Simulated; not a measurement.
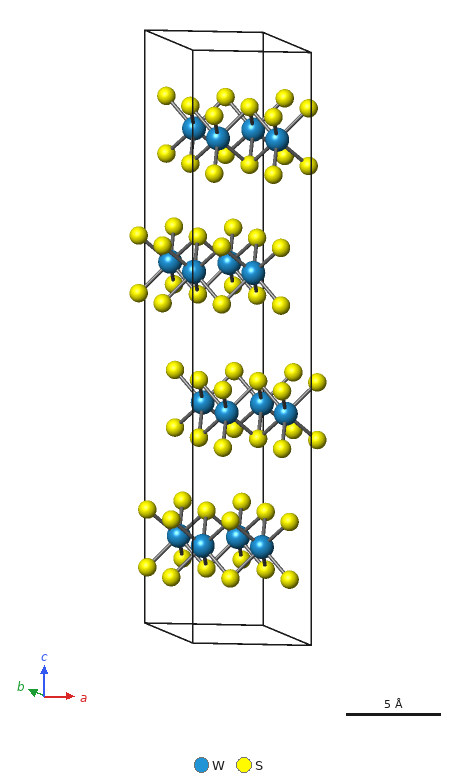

Figure 1. The structure as given in the input (ball-and-stick view of the 2 × 2 repeat of the cell, with the vacuum cut short, seen slightly off an axis; bonded neighbours outside the cell are drawn too). Near neighbours in the crystal (not all of them lie inside the picture): W has 6 S at 2.42 Å; S has 3 W at 2.42 Å.

# WS2: single-point calculation

The run: single-point calculation of WS2 (12 atoms in the cell). Method and program: DFT PBE, scalar-relativistic, plane waves, PAW, PAW set soft_1, no spin polarisation.

The structure derives from a Materials Project entry.

### Log
```
Engine: dft, aarch64-unknown-linux-gnu
Pseudopotentials: kind: paw
Pseudopotential: W, paw, valence charge 14, recommended cutoff 420 eV (normal), [file]
Pseudopotential: S, paw, valence charge 6, recommended cutoff 420 eV (normal), [file]
Functional definition: PBE
  parameter kappa = 0.804
  parameter beta = 0.06672455060314922
  exchange = pbe_x(kappa = kappa, mu = beta*pi^2/3)
  correlation = pbe_c(beta = beta)
Crystal: 12 atoms, lattice volume = 332.261 Å³
Basis set: ecut = 420 eV, 6547 PW (Γ), exchange–correlation on 48×48×512 points (8 copies of the dense FFT grid, shifted against one another)
Bands: 64, of which v1, the nominal top of the filled ones, is band 52 counted from 1 (51 counted from 0)
Symmetry: 2 space group operations
Space group: P-1 (ITA 2), of the structure as read, at distance tolerance 6.9e-5 Å
k-points: 74 of 144
Non-local potential: W, projectors of the file, l = 0: 3, l = 1: 2, l = 2: 2, l = 3: 1
Non-local potential: S, projectors of the file, l = 0: 2, l = 1: 2, l = 2: 1
PAW form: soft (Blöchl's): semilocal exchange-correlation on the pseudo side does not see the compensation charge
PAW one-centre angular grid: W, 590 points (default); XC on 64 Gauss nodes
PAW one-centre angular grid: S, 110 points (default); XC on 64 Gauss nodes
Initial density: superposition of atomic densities (neutral atoms: chi_scale 0, normalization atom)
Initial wavefunctions: pseudopotential atomic-orbital guess
Functional: x = pbe(κ = 0.804, μ = 0.2195149727645171), c = pbe(β = 0.06672455060314922)
SCF iter   1: F=—  HF=-48771.812605 eV  |F-HF|=—  |Δ(HF+E_count)|=         —  Δρ=3.85e-2  dr2=5.62e0  ethr=3.10e-3  ⟨swp⟩=7.9  Hψ=23247  notcnv=0
preconditioner: auto → Resta (q_TF=auto, 2.248 Å⁻¹)  ε∞=5.0  [insulator: Δε(μ)=1.579 eV  Ē_g=8.644 eV  σ=0.050 eV  W_gap=1.00  n_scr=26 (ndim 8)  ℏωp=17.3 eV  f_vac=0.321  D(μ)=0.00/eV (n_scr^D=0)  ε∞_Penn≈5.0  vacuum switching on, ρ_ref=5.4e-3 e/Å³]
SCF iter   2: F=—  HF=-48770.480005 eV  |F-HF|=—  |Δ(HF+E_count)|=    1.33e0  Δρ=1.70e-2  dr2=1.58e0  ethr=3.10e-3  ⟨swp⟩=3.0  Hψ=8387  notcnv=0  defer=448
SCF iter   3: F=—  HF=-48770.198692 eV  |F-HF|=—  |Δ(HF+E_count)|=   2.81e-1  Δρ=9.00e-3  dr2=2.70e-1  ethr=1.52e-3  ⟨swp⟩=2.4  Hψ=6587  notcnv=0  defer=448
SCF iter   4: F=—  HF=-48770.147707 eV  |F-HF|=—  |Δ(HF+E_count)|=   5.10e-2  Δρ=1.75e-3  dr2=2.24e-2  ethr=2.60e-4  ⟨swp⟩=3.2  Hψ=8600  notcnv=0  defer=449
SCF iter   5: F=—  HF=-48770.148703 eV  |F-HF|=—  |Δ(HF+E_count)|=   9.96e-4  Δρ=4.58e-4  dr2=1.42e-3  ethr=2.16e-5  ⟨swp⟩=2.1  Hψ=7063  notcnv=0  defer=452
SCF iter   6: F=—  HF=-48770.149102 eV  |F-HF|=—  |Δ(HF+E_count)|=   4.00e-4  Δρ=2.58e-4  dr2=1.52e-3  ethr=1.36e-6  ⟨swp⟩=2.7  Hψ=8417  notcnv=0  defer=454
SCF iter   7: F=—  HF=-48770.148977 eV  |F-HF|=—  |Δ(HF+E_count)|=   1.26e-4  Δρ=1.05e-4  dr2=8.77e-5  ethr=1.36e-6  ⟨swp⟩=1.9  Hψ=5756  notcnv=0  defer=454
SCF iter   8: F=—  HF=-48770.148865 eV  |F-HF|=—  |Δ(HF+E_count)|=   1.12e-4  Δρ=1.94e-5  dr2=2.68e-6  ethr=8.43e-8  ⟨swp⟩=2.5  Hψ=7116  notcnv=0  defer=454
SCF iter   9: F=—  HF=-48770.148865 eV  |F-HF|=—  |Δ(HF+E_count)|=   4.76e-7  Δρ=1.05e-5  dr2=1.13e-6  ethr=2.58e-9  ⟨swp⟩=2.6  Hψ=7450  notcnv=0  defer=454
SCF iter  10: F=-48770.148865 eV  HF=-48770.148865 eV  |F-HF|=3.59e-8  |Δ(HF+E_count)|=   1.39e-7  Δρ=3.10e-6  dr2=6.75e-8  ethr=9.62e-11  ⟨swp⟩=19.5  Hψ=46333  notcnv=0
SCF 1 converged in 10 iterations: F = -48770.148865 eV  dr2 = 6.75e-8
  greatest PAW one-centre occupation: 0.999 electrons in one spin orbital (limit 2), on the W atom at site 3 (counted from 0), in its partial waves of l = 0
```

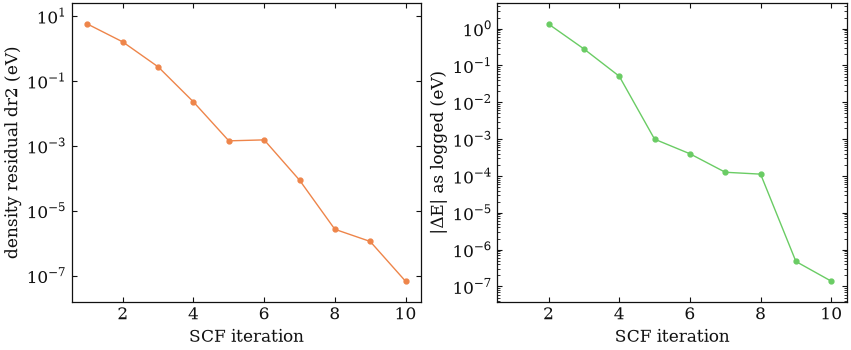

Figure 2. Convergence of the self-consistent field: density residual dr2 and size of the energy change against the SCF iteration. The residual falls almost steadily, with no more than small rises.

```
WARN: The output density's exchange-correlation potential varies sharply where the density is thin. Do not read a vacuum level from v_tot or v_xc, or from such a field of the output density. On a cell that repeats whose density bears no net charge and no dipole along the vacuum's axis use v_es (v_loc + v_h of the components); under efield.dipole_correction with no amplitude use v_es + v_field, which holds any external_charges[].barrier, or the levels of the report's work_function block, which leave it out; under a non-zero efield.amplitude the vacuum is tilted and has no level; on a cell that repeats and bears such a dipole with no correction it is tilted too, and efield.dipole_correction with no amplitude gives each side of its ramp a level where efield: is served; in a cell that repeats whose density bears a net charge (total_charge, or a fill off its count) it is curved and has none; of a slab under crystal.periodic whose density bears no net charge use v_es, which has a level on each side, short of where the two are joined; of another it falls or rises all the way out and has none; of a slab beside external_charges read slab_vacuum_level instead, which it has where they leave it neutral. The grid or the basis barely resolves most such structure, and the values can differ between equally converged runs; as a rule a tighter scf.convergence.dr2_threshold does not remove it. Where the density itself ripples (under the LDA too) a higher basis.ecutwfc lessens it. The files hold the spikes' plane waves up to the density's cutoff. Files: v_tot_of_output_density and the like, and their columns of v_z.tsv (output.write_potential); v_xc_of_output_density and the like, and their columns of v_comp_z.tsv (output.write_potential_components). Measured: with its Gaussian average of σ = 0.25 Å subtracted twice, the exchange-correlation potential is over 0.1 eV at 72 of the grid points where the equally averaged density (valence and model cores) is under 1e-3 e/Å³, and 0.181 eV at the most among them, at an averaged density of 6.4e-8 e/Å³. See output.write_potential in the manual, Limitations
SCF converged after 10 iterations
Free energy (F): -48770.148865 eV
Harris-Foulkes:  -48770.148865 eV  (|F-HF|=3.59e-8)
Internal energy: -48770.148865 eV  (E = F + TS)
E sigma→0 (E₀):  -48770.148865 eV
Fermi energy:    6.003428 eV
--- Per-component energies (eV) ---
  E_band       = -1372.488813
  E_kinetic    = 2531.468420
  E_local      = -48870.580031  (includes V_loc(G=0)·N_el)
  E_nonlocal   = 174.942264
  E_hartree    = 23551.474933
  E_xc         = -1781.601026
  E_vxc        = -1586.740797  (∫ρ·V_xc dr)
  E_paw        = -39178.376561  (= ΣΔE_a)
  E_vpaw       = -724.526203  (= ΣTr[D̂ρ^β])
  E_aug_tail   = 0.000618  (compensation charges beyond the density's cutoff)
  E_ewald      = 14802.522519
  E_smearing   = -0.000000  (= −TS)
  E_closure    = 0.000000  (closes the sum)
  Σ components = -48770.148865   (vs F -48770.148865, Δ=0.00e0)
--- Forces (eV/Å), atoms counted from 1 ---
  atom   1  W     -0.00048774     0.00008124    -0.00037065
  atom   2  W      0.00035988    -0.00078215     0.00082726
  atom   3  W     -0.00035988     0.00078215    -0.00082726
  atom   4  W      0.00048774    -0.00008124     0.00037065
  atom   5  S     -0.00010033     0.00015062     0.00196796
  atom   6  S      0.00011621     0.00020263     0.00183032
  atom   7  S     -0.00020959     0.00010328     0.00104680
  atom   8  S     -0.00006441    -0.00011392     0.00279427
  atom   9  S      0.00006441     0.00011392    -0.00279427
  atom  10  S      0.00020959    -0.00010328    -0.00104680
  atom  11  S     -0.00011621    -0.00020263    -0.00183032
  atom  12  S      0.00010033    -0.00015062    -0.00196796
  max |Σ_I F_I| component: 4.34e-19 eV/Å
--- Stress (GPa, compression-positive) ---
       -0.009597       0.000729       0.007511
        0.000729      -0.010006      -0.011639
        0.007511      -0.011639       0.009778
  P = ⅓ Tr σ = -0.0033 GPa (-0.033 kbar)
--- Band table (eV; the first three rows and the last of 74) ---
  k-point 0: bands = ["-68.9659", "-68.9659", "-68.9657", "-68.9657", "-33.2086", "-33.2086", "-33.2083", "-33.2083", "-33.0606", "-33.0606", "-33.0606", "-33.0606", "-33.0604", "-33.0604", "-33.0604", "-33.0604", "-9.7118", "-9.7069", "-9.7016", "-9.6975", "-8.0937", "-8.0836", "-8.0724", "-8.0631", "-1.3598", "-1.3162", "-1.2651", "-1.2214", "2.1816", "2.1817", "2.1819", "2.1822", "2.1828", "2.1828", "2.1828", "2.1829", "2.6859", "2.8276", "3.0063", "3.1702", "3.4049", "3.4052", "3.4053", "3.4062", "3.4064", "3.4066", "3.4069", "3.4070", "4.8268", "4.9454", "5.0768", "5.1793", "7.8924", "7.8926", "7.8942", "7.8948", "7.8960", "7.8963", "7.8976", "7.8978", "8.0394", "8.0401", "8.0407", "8.0441"]
  k-point 1: bands = ["-68.9648", "-68.9648", "-68.9646", "-68.9646", "-33.2045", "-33.2045", "-33.2042", "-33.2042", "-33.0830", "-33.0830", "-33.0828", "-33.0828", "-33.0659", "-33.0659", "-33.0656", "-33.0656", "-9.5984", "-9.5935", "-9.5883", "-9.5841", "-8.0516", "-8.0418", "-8.0310", "-8.0220", "-1.2237", "-1.1801", "-1.1291", "-1.0853", "1.8852", "1.8858", "1.8867", "1.8867", "2.2925", "2.2931", "2.2937", "2.2938", "2.3739", "2.4666", "2.5705", "2.6514", "3.2268", "3.2280", "3.2285", "3.2290", "3.5296", "3.5732", "3.6386", "3.7135", "4.7939", "4.8944", "5.0017", "5.0845", "7.7231", "7.7485", "7.7700", "7.7919", "7.7921", "7.8207", "7.8261", "7.8442", "7.9381", "7.9423", "7.9445", "7.9484"]
  k-point 2: bands = ["-68.9618", "-68.9618", "-68.9616", "-68.9616", "-33.1935", "-33.1935", "-33.1932", "-33.1932", "-33.1438", "-33.1438", "-33.1435", "-33.1435", "-33.0801", "-33.0801", "-33.0798", "-33.0798", "-9.2756", "-9.2707", "-9.2656", "-9.2614", "-7.9319", "-7.9230", "-7.9135", "-7.9053", "-0.8560", "-0.8130", "-0.7632", "-0.7197", "1.1978", "1.1995", "1.2010", "1.2018", "1.7930", "1.8478", "1.9082", "1.9547", "2.5980", "2.5989", "2.5996", "2.5998", "2.8110", "2.8122", "2.8132", "2.8137", "3.5141", "3.5775", "3.6594", "3.7414", "4.5952", "4.6476", "4.6985", "4.7383", "7.2527", "7.3304", "7.4322", "7.5344", "7.7187", "7.7232", "7.7273", "7.7314", "7.7689", "7.8143", "7.8572", "7.8858"]
  k-point 73: bands = ["-68.9496", "-68.9496", "-68.9494", "-68.9494", "-33.3863", "-33.3863", "-33.3860", "-33.3860", "-33.1482", "-33.1482", "-33.1479", "-33.1479", "-33.1378", "-33.1378", "-33.1375", "-33.1375", "-7.6095", "-7.6092", "-7.6035", "-7.6033", "-7.3454", "-7.3445", "-7.3387", "-7.3380", "-1.4330", "-1.4267", "-1.4195", "-1.4139", "-0.0959", "-0.0835", "-0.0830", "-0.0728", "0.6005", "0.6121", "0.6526", "0.6623", "1.6281", "1.6296", "1.6311", "1.6319", "2.8555", "2.8940", "2.9169", "2.9523", "3.7447", "3.7481", "3.7521", "3.7549", "4.0845", "4.1041", "4.1106", "4.1283", "7.8540", "7.8551", "7.8564", "7.8571", "8.2782", "8.2850", "8.3191", "8.3234", "8.9499", "9.0304", "9.0618", "9.1397"]
```

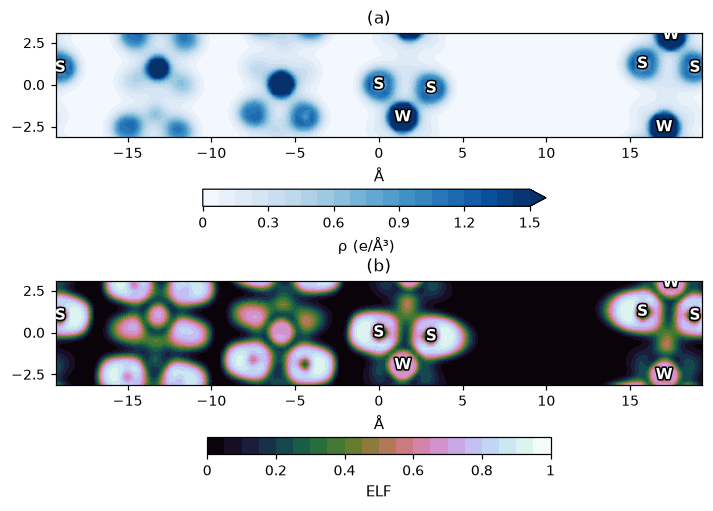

Figure 3. (a) valence electron density; (b) ELF on the (111) plane of the conventional cell. The section cuts through W and S sites. W–S (2.42 Å): the density is about 0.62 e/Å³ at the midpoint; the ELF is about 0.50 at the midpoint. The density dies away to nearly zero in the voids. The strong features right at W lie inside the PAW spheres (semicore, d or f shells) and say nothing about bonding. The fields are those of the smooth PAW valence density.

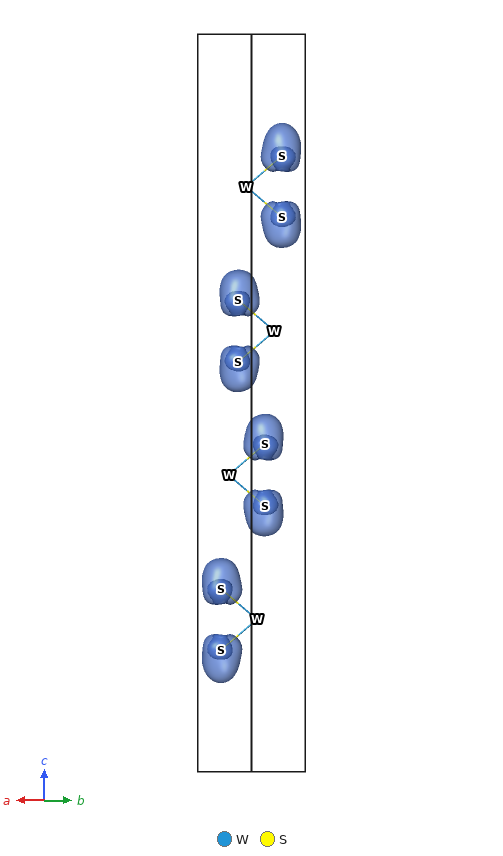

Figure 4. Isosurface of the ELF at 0.75 (blue), seen along [110]. Only the valence region is drawn (cores and ρ < 0.01 e/Å³ removed). Sticks mark near contacts. The outline is the cell set on symmetry axes. Along the contacts the grid gives the following. W–S (2.42 Å): the ELF is about 0.50 at the midpoint.

This output came from the following input.

### Input file
```yaml
crystal:
  lattice:
    - [3.1879684908, 0.0, 0.0]
    - [-1.5939842454, 2.7608616995, 0.0]
    - [0.0, 0.0, 37.7502763483]
  atoms:
    - { symbol: W, position: [0.6732271784, 0.2485177042, 0.4023825027] }
    - { symbol: W, position: [0.6498573117, 0.5506480904, 0.793461495] }
    - { symbol: W, position: [0.3501426883, 0.4493519096, 0.206538505] }
    - { symbol: W, position: [0.3267728216, 0.7514822958, 0.5976174973] }
    - { symbol: S, position: [0.6834766943, 0.1160098795, 0.1649198989] }
    - { symbol: S, position: [0.6601085234, 0.4181183419, 0.556000309] }
    - { symbol: S, position: [0.3398959726, 0.5818235323, 0.3607651434] }
    - { symbol: S, position: [0.3165251756, 0.8839659462, 0.7518415218] }
    - { symbol: S, position: [0.6834748244, 0.1160340538, 0.2481584782] }
    - { symbol: S, position: [0.6601040274, 0.4181764677, 0.6392348566] }
    - { symbol: S, position: [0.3398914766, 0.5818816581, 0.443999691] }
    - { symbol: S, position: [0.3165233057, 0.8839901205, 0.8350801011] }
basis:
  ecutwfc: 420
kpoints:
  mp_grid: { grid: [12, 12, 1] }
hamiltonian:
  xc: pbe
  pseudopotentials: { kind: paw, paw: { folder: soft_1 } }
scf:
  occupations: { method: gaussian, width: 0.05 }
output:
  forces: true
  stress: true
  eigenvalues: true
  write_density: true
  write_potential: true
  elf: true
  volumetric_format: npy
```

Launched with:
```bash
dft run input.yaml --threads 4 --pin off --max-ram 8192MiB --backend cpu --events-out ev --progress --plain --runs-dir out
```

### Results in brief

| quantity | value |
| --- | --- |
| outcome | converged |
| space group (tolerance 0.01 Å) | P-1 (2) |
| electrons treated | 104 |
| free energy | −48770.1489 eV |
| Fermi energy | 6.003 eV |
| gap on the k-point mesh | 1.65 eV |
| pressure | 0.00 GPa |
| largest force (length of the vector) | 0.003 eV/Å |
| hardware | 4 threads of Arm Neoverse N1, 98 GiB of memory available, shared host |
| wall time | 71 s (CPU time 4.7 min) |
| peak memory | 1.5 GiB |

### Notes

The program warns: the exchange-correlation potential is rough where the density is thin. Spin–orbit coupling is left out, which matters for W.
